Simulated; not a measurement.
Calculation on a (001) slab cut from AlN (P6_3mc), ended by Al above and N below, 32 atoms in the cell, the slab at its places in the relaxed adsorbed structure; a = 6.22 Å, b = 6.22 Å, c = 26.06 Å, α = 90.00°, β = 90.00°, γ = 120.00°.

Method: DFT PBE+D3(BJ), scalar-relativistic, plane waves, PAW, no spin polarisation, 3×3×1 k mesh.

What does the potential across the slab give for the work function?

The work function is 4.17 eV at the right face and 7.72 eV at the left. The vacuum level is 3.55 eV higher at the left than at the right, so the slab carries a dipole along its normal; the ramp in the vacuum, at or near the edge of the plot, is the dipole correction that keeps each side flat. The outermost atoms are 8.2 Å apart, which leaves 17.8 Å of vacuum in a cell 26.1 Å high.

The atoms aren't at rest in this cell (largest force 3.0 eV/Å), so the relaxed material can differ.

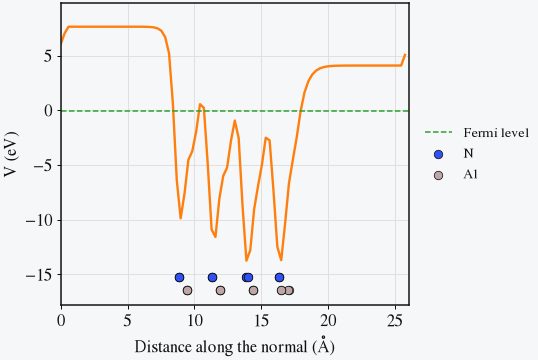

Plane-averaged electrostatic potential energy of an electron across the slab; circles at the bottom mark the heights of the atoms.

The PBE+D3(BJ) single point behind this (32 atoms in its input) took 44 s of wall time on 2 threads of Arm Neoverse V1, with a peak memory of 1.3 GiB. The command was `dft run input.yaml --threads 2 --pin off --max-ram 6144MiB --backend cpu --events-out ev --progress --plain --runs-dir out`. The host was shared, and the program was a development build.
